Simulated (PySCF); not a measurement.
# TMS-CHClF (C₄H₁₀ClFSi): NMR shifts at several levels of theory

Aim: compute the NMR shifts of TMS-CHClF (C₄H₁₀ClFSi) (`C[Si](C)(C)[C@H](F)Cl`) at several levels, and see how far they spread and what each costs.

Computed with PySCF 2.14.0, with density-fitted response routines of our own, on a single molecule in the gas phase. Atoms are numbered from 0 throughout.

**What was measured.**

G. Saielli, R. Bini, A. Bagno, Computational 19F NMR. 2. Organic compounds, RSC Adv. 2014, ESI (exp. from Berger-Braun-Kalinowski 1994 and Everett 1995) reports: 19F shift of F5 against CFCl3 (phase not stated) -170 ppm.

The results are compared with them further down.

## (1) Starting geometry

17 atoms, charge 0, multiplicity 1; geometry from: GFN2-xTB.

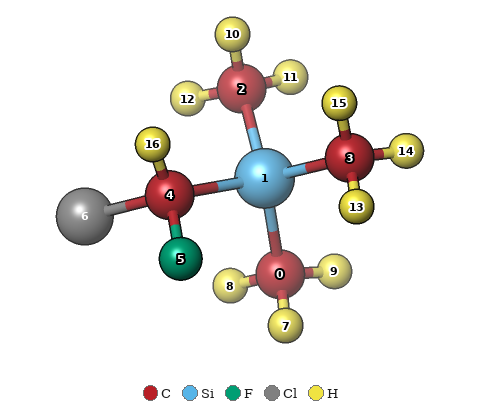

As it starts; carbon red, silicon blue, fluorine teal, chlorine grey, hydrogen yellow, atoms numbered.

## (2) Optimising the geometry at PBE0-D3(BJ)/def2-SVP

The job: settings as JSON, then the geometry in Å.

```
{"job": {"xc": "PBE0", "basis": "def2-SVP", "d3": "d3bj", "grid": 1, "kind": "geom"}, "charge": 0, "multiplicity": 1}
C     -0.929982    -1.105895    -1.256217
Si     0.095190    -0.067843    -0.039327
C      1.280211     1.137362    -0.909415
C      0.976442    -1.136512     1.266970
C     -1.170232     1.035107     0.952164
F     -2.067287     0.250564     1.623525
Cl    -2.089750     2.082531    -0.161938
H     -1.683119    -1.687351    -0.731690
H     -1.444365    -0.475265    -1.975772
H     -0.303229    -1.797493    -1.810747
H      1.852386     1.724690    -0.197159
H      1.987435     0.601401    -1.534163
H      0.736829     1.829954    -1.544808
H      0.265056    -1.719743     1.844411
H      1.668431    -1.830497     0.800704
H      1.544888    -0.527205     1.963860
H     -0.725902     1.698226     1.699690
```

The log of the run:

```text
step   0  E = -1007.03386099  max force = 0.012957
step   1  E = -1007.03600958  max force = 0.005459
step   2  E = -1007.03640758  max force = 0.002563
step   3  E = -1007.03660219  max force = 0.000834
step   4  E = -1007.03664935  max force = 0.000934
step   5  E = -1007.03672579  max force = 0.001109
step   6  E = -1007.03678227  max force = 0.001121
step   7  E = -1007.03684519  max force = 0.001052
step   8  E = -1007.03687894  max force = 0.000736
step   9  E = -1007.03689243  max force = 0.000453
step  10  E = -1007.03689548  max force = 0.000259
optimisation converged
```

It took 2.1 min on 1 thread, shared host.

Relaxation path:

| step | energy from step 0 (eV) | largest force component (eV/Å) |
| --- | --- | --- |
| 0 | 0.0000 | 0.6663 |
| 1 | -0.0585 | 0.2807 |
| 2 | -0.0693 | 0.1318 |
| 3 | -0.0746 | 0.0429 |
| 4 | -0.0759 | 0.0480 |
| 5 | -0.0780 | 0.0570 |
| 6 | -0.0795 | 0.0576 |
| 7 | -0.0812 | 0.0541 |
| 8 | -0.0821 | 0.0378 |
| 9 | -0.0825 | 0.0233 |
| 10 | -0.0826 | 0.0133 |

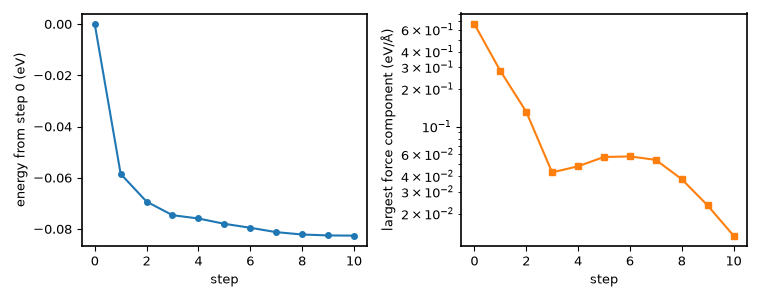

Energy and largest force along the relaxation.

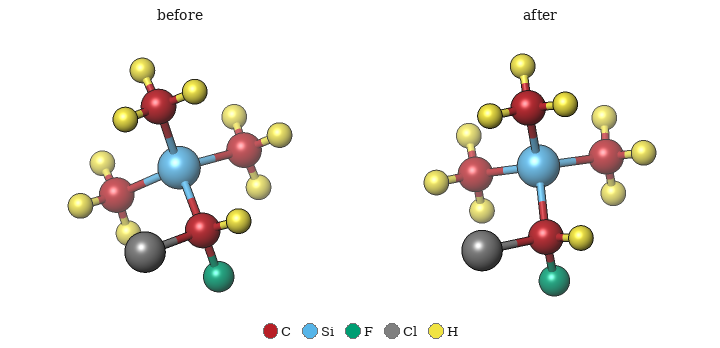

Before and after, at one scale.

Distances of close pairs at the start and the end, largest changes first:

| bond | before (Å) | after (Å) | change (Å) |
| --- | --- | --- | --- |
| C0–Si1 | 1.900 | 1.871 | -0.028 |
| Si1–C4 | 1.950 | 1.922 | -0.027 |
| Si1–C3 | 1.904 | 1.877 | -0.027 |
| Si1–C2 | 1.901 | 1.874 | -0.027 |
| C3–H14 | 1.085 | 1.102 | +0.016 |
| C2–H11 | 1.085 | 1.102 | +0.016 |
| C0–H9 | 1.086 | 1.101 | +0.015 |
| C2–H10 | 1.086 | 1.101 | +0.015 |

The final coordinates are the input of the step that follows.

| at the end point | value |
| --- | --- |
| point group (found at 0.08 Å tolerance) | C1 |
| rotational constants (GHz, main isotopes) | 2.142, 1.270, 1.078 |
| dipole moment (D) | 2.32 |

## (3) NMR shieldings: PBE0/def2-SVP

The job: settings as JSON, then the geometry in Å.

```
{"job": {"kind": "nmr", "xc": "PBE0", "basis": "def2-SVP", "pop": true}, "charge": 0, "multiplicity": 1}
C     -0.505890    -1.162699    -1.372742
Si     0.091973    -0.032798    -0.005980
C      1.284722     1.273616    -0.624294
C      0.811252    -1.014350     1.422812
C     -1.461546     0.867899     0.679396
F     -2.353368    -0.047052     1.161141
Cl    -2.241709     1.816806    -0.633190
H     -1.252397    -1.871318    -0.982025
H     -0.981166    -0.580689    -2.176564
H      0.325133    -1.741404    -1.804898
H      1.606147     1.943745     0.188375
H      2.186169     0.804728    -1.049574
H      0.814574     1.886381    -1.408234
H      0.061578    -1.711285     1.827987
H      1.681092    -1.604250     1.092730
H      1.143186    -0.355985     2.240938
H     -1.255699     1.597364     1.480019
```

With the program's defaults for keys left out, this is: GIAO PBE0/def2-SVP NMR shielding, non-relativistic, gas phase.

The log of the run:

```text
coarse grid: 14880 points
cycle   1  E = -1006.8084119420  dE =  3.517e-01  |g| = 6.571e-01  |ddm| = 3.942e+00
cycle   2  E = -1006.7456644987  dE =  6.275e-02  |g| = 8.723e-01  |ddm| = 1.320e+00
cycle   3  E = -1006.9034318189  dE = -1.578e-01  |g| = 9.508e-02  |ddm| = 7.465e-01
cycle   4  E = -1006.9052986185  dE = -1.867e-03  |g| = 2.712e-02  |ddm| = 1.001e-01
cycle   5  E = -1006.9054627015  dE = -1.641e-04  |g| = 5.560e-03  |ddm| = 3.008e-02
cycle   6  E = -1006.9054709013  dE = -8.200e-06  |g| = 1.115e-03  |ddm| = 8.879e-03
final grid: 133832 points
cycle   7  E = -1007.0221256750  dE = -2.306e-05  |g| = 8.777e-03  |ddm| = 2.269e-02
cycle   8  E = -1007.0221177873  dE =  7.888e-06  |g| = 1.089e-02  |ddm| = 1.687e-02
cycle   9  E = -1007.0221438464  dE = -2.606e-05  |g| = 1.042e-03  |ddm| = 9.366e-03
cycle  10  E = -1007.0221440496  dE = -2.032e-07  |g| = 1.482e-04  |ddm| = 1.026e-03
cycle  11  E = -1007.0221440541  dE = -4.498e-09  |g| = 4.448e-05  |ddm| = 1.975e-04
cycle  12  E = -1007.0221440546  dE = -5.127e-10  |g| = 1.067e-05  |ddm| = 6.587e-05
converged SCF energy = -1007.0221440546

GIAO shielding tensors (ppm)
atom      isotropic    diamagn.    paramagn.     s11        s22        s33       span
  0 C      199.807     248.013     -48.207    196.852    198.224    204.344      7.492
  1 Si     400.902     883.801    -482.900    391.200    398.156    413.350     22.150
  2 C      197.433     248.746     -51.313    194.559    196.936    200.804      6.244
  3 C      197.141     248.354     -51.213    193.983    195.603    201.838      7.855
  4 C       90.565     251.363    -160.799     50.323     89.276    132.095     81.772
  5 F      386.239     471.139     -84.901    313.544    345.681    499.491    185.947
  6 Cl     814.050    1146.506    -332.456    539.327    868.142   1034.680    495.353
  7 H       31.124      30.123       1.000     26.770     28.705     37.896     11.126
  8 H       30.837      29.991       0.846     25.763     29.629     37.118     11.355
  9 H       31.527      30.114       1.413     27.277     28.522     38.783     11.506
 10 H       31.462      30.303       1.159     27.478     28.419     38.490     11.012
 11 H       31.413      30.175       1.239     27.209     28.477     38.553     11.344
 12 H       31.062      30.093       0.968     26.067     30.033     37.085     11.018
 13 H       31.066      30.257       0.809     26.521     29.068     37.609     11.088
 14 H       31.343      30.135       1.208     27.119     28.624     38.285     11.166
 15 H       31.388      30.323       1.065     27.177     28.530     38.457     11.279
 16 H       25.633      30.635      -5.002     22.925     25.865     28.109      5.184
```

Run time: 20 s. Hardware: 1 thread, shared host.

The references, computed at this level on geometries of the same kind, shield at (ppm): 1H TMS 31.34, 13C TMS 193.7, 29Si TMS 407.2, 19F CFCl3 214.6, 35Cl HCl 968. Their shielding less the atom's gives the shift. The references are single molecules in the gas phase, so shifts against H2O, NH3, PH3, H3PO4 or CFCl3 are not on the usual liquid scales and can be off by tens of ppm. Atoms listed in one row are averaged.

| atoms | environment | σ (ppm) | δ (ppm) | measured |
| --- | --- | --- | --- | --- |
| C4 | sp3 CH bonded to Cl and F and Si | 90.6 | 103.2 | – |
| C0, C2, C3 | methyl carbon bonded to Si | 198.1 | -4.4 | – |
| H16 | hydrogen on an sp3 CH bonded to Cl and F and Si | 25.63 | 5.71 | – |
| H7, H8, H9, H10, H11 and 4 more | hydrogen on a methyl carbon bonded to Si | 31.25 | 0.10 | – |
| Si1 | silicon bonded to 4 C | 400.9 | 6.3 | – |
| F5 | fluorine on an sp3 carbon | 386.2 | -171.6 | -170.0 |
| Cl6 | chlorine bonded to C | 814 | 154 | – |

Sources of the measured values: G. Saielli, R. Bini, A. Bagno, Computational 19F NMR. 2. Organic compounds, RSC Adv. 2014, ESI (exp. from Berger-Braun-Kalinowski 1994 and Everett 1995), against CFCl3.

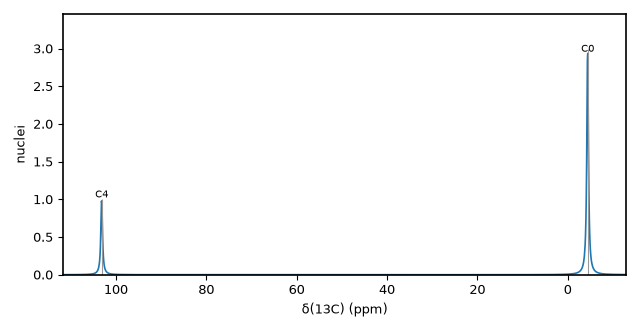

13C lines at the computed shifts, without couplings. Lines are broadened to a width of 0.43 ppm (Lorentzian).

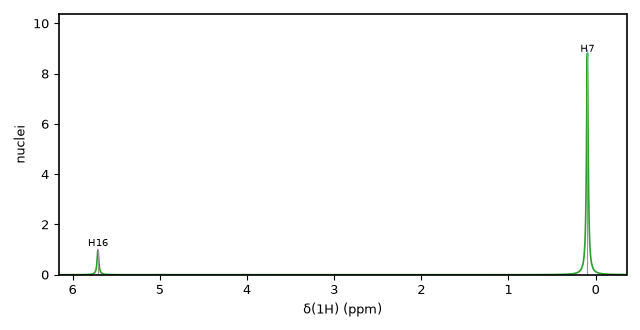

1H lines at the computed shifts, without couplings. Lines are broadened to a width of 0.02 ppm (Lorentzian).

The run also stored atomic charges by several schemes (e):

| atoms | Mulliken | IAO | Hirshfeld | ESP fit |
| --- | --- | --- | --- | --- |
| C0, C2, C3 | -0.31 | -0.71 | -0.21 | -0.63 |
| Si1 | 0.51 | 1.08 | 0.38 | 0.80 |
| C4 | 0.04 | -0.08 | 0.00 | -0.15 |
| F5 | -0.23 | -0.29 | -0.10 | -0.14 |
| Cl6 | -0.16 | -0.11 | -0.06 | -0.11 |

ESP fit charges:

C0 -0.58; Si1 0.80; C2 -0.70; C3 -0.61; C4 -0.15; F5 -0.14; Cl6 -0.11; H7 0.14; H8 0.13; H9 0.14; H10 0.16; H11 0.18; H12 0.15; H13 0.14; H14 0.15; H15 0.14; H16 0.16

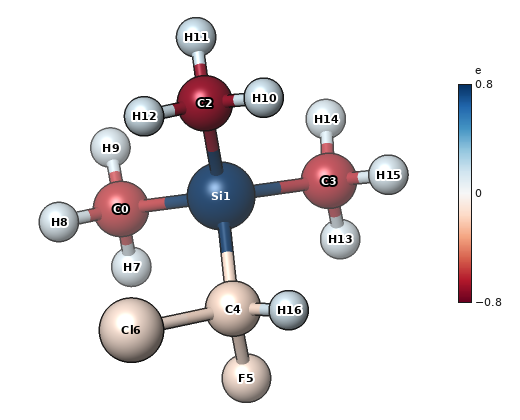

ESP fit charges, as colours on the atoms.

Mayer bond orders: C0–Si1 1.06, Si1–C2 1.04, Si1–C3 1.04, Si1–C4 0.81, C4–F5 0.95, C4–Cl6 0.99.

## (4) Shielding tensors: PBE0/def2-TZVP

Settings changed since step 3:

```diff
@@ -1,2 +1,2 @@
-{"job": {"kind": "nmr", "xc": "PBE0", "basis": "def2-SVP", "pop": true}, "charge": 0, "multiplicity": 1}
+{"job": {"kind": "nmr", "xc": "PBE0", "basis": "def2-TZVP", "pop": true}, "charge": 0, "multiplicity": 1}
 C     -0.505890    -1.162699    -1.372742
```

Method: GIAO PBE0/def2-TZVP NMR shielding, non-relativistic, gas phase.

The log of the run:

```text
coarse grid: 14880 points
cycle   1  E = -1007.4856440439  dE =  3.847e-01  |g| = 6.851e-01  |ddm| = 2.905e+00
cycle   2  E = -1007.4205255259  dE =  6.512e-02  |g| = 9.164e-01  |ddm| = 9.941e-01
cycle   3  E = -1007.5829273751  dE = -1.624e-01  |g| = 1.132e-01  |ddm| = 5.612e-01
cycle   4  E = -1007.5851978008  dE = -2.270e-03  |g| = 3.812e-02  |ddm| = 9.087e-02
cycle   5  E = -1007.5854825468  dE = -2.847e-04  |g| = 6.440e-03  |ddm| = 2.612e-02
cycle   6  E = -1007.5854923086  dE = -9.762e-06  |g| = 1.952e-03  |ddm| = 7.641e-03
final grid: 133832 points
cycle   7  E = -1007.5788019185  dE = -6.767e-05  |g| = 9.113e-03  |ddm| = 4.774e-02
cycle   8  E = -1007.5787946697  dE =  7.249e-06  |g| = 1.097e-02  |ddm| = 1.269e-02
cycle   9  E = -1007.5788199801  dE = -2.531e-05  |g| = 1.276e-03  |ddm| = 6.872e-03
cycle  10  E = -1007.5788202069  dE = -2.267e-07  |g| = 3.356e-04  |ddm| = 9.429e-04
cycle  11  E = -1007.5788202255  dE = -1.860e-08  |g| = 7.411e-05  |ddm| = 2.241e-04
cycle  12  E = -1007.5788202267  dE = -1.193e-09  |g| = 1.776e-05  |ddm| = 7.466e-05
cycle  13  E = -1007.5788202267  dE = -6.116e-11  |g| = 4.666e-06  |ddm| = 1.698e-05
converged SCF energy = -1007.5788202267

GIAO shielding tensors (ppm)
atom      isotropic    diamagn.    paramagn.     s11        s22        s33       span
  0 C      193.628     246.924     -53.296    189.815    191.930    199.140      9.325
  1 Si     327.900     878.117    -550.217    313.530    328.960    341.211     27.681
  2 C      190.460     247.452     -56.991    187.044    189.771    194.567      7.523
  3 C      190.225     247.418     -57.193    186.464    188.445    195.765      9.300
  4 C       79.412     242.133    -162.721     39.768     74.795    123.672     83.904
  5 F      366.343     467.648    -101.305    277.071    334.753    487.205    210.134
  6 Cl     735.225    1145.549    -410.324    416.567    784.938   1004.170    587.603
  7 H       31.230      30.025       1.206     27.242     28.933     37.515     10.273
  8 H       30.921      30.064       0.857     26.058     29.894     36.811     10.753
  9 H       31.622      30.143       1.480     27.666     28.773     38.429     10.763
 10 H       31.535      30.260       1.275     27.803     28.661     38.142     10.339
 11 H       31.490      30.261       1.229     27.578     28.714     38.177     10.599
 12 H       31.120      30.171       0.948     26.402     30.289     36.667     10.265
 13 H       31.132      30.097       1.035     26.908     29.352     37.137     10.229
 14 H       31.411      30.207       1.204     27.453     28.876     37.902     10.449
 15 H       31.461      30.232       1.229     27.474     28.759     38.149     10.676
 16 H       25.436      29.058      -3.623     22.660     25.752     27.895      5.235
```

Wall time 57 s (1 thread, shared host).

In short: δ C4 107.2, C0 -4.8, Si1 3.7, F5 -187.5, H16 6.05, H7 0.16 ppm (means over like atoms).

[end of part 1 of 2]
